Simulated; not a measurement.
# The band structure of AuI

A single layer of AuI with a square cell, 4.1 Å from its lowest to its highest nuclei, with a = 4.218 Å in the plane. These bands were computed with PBE (a plane-wave cutoff of 420 eV and 6 × 6 × 1 k-points). Zero is the top of the valence band.

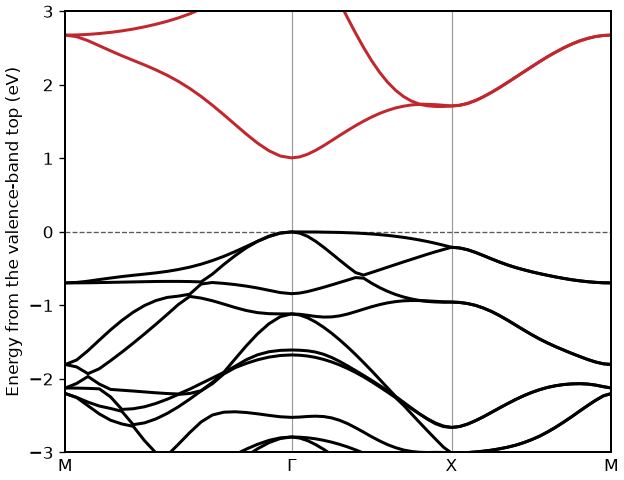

Both band edges lie at Γ on this path. The gap is 1.01 eV and direct on this path, to within 0.01 eV. PBE as a rule gives too small a gap, so the measured one is probably larger. Spin–orbit coupling is left out.

| point | highest filled (eV) | lowest empty (eV) | difference (eV) |
| --- | --- | --- | --- |
| M | −0.69 | 2.68 | 3.37 |
| Γ | 0.00 | 1.01 | 1.01 |
| X | −0.21 | 1.71 | 1.92 |

The run (SCF and bands, PBE, AuI, 4 atoms, k-mesh 6×6×1, cutoff 420 eV) took 6.2 s on 4 threads of Intel Xeon Platinum 8488C (Sapphire Rapids), shared host.
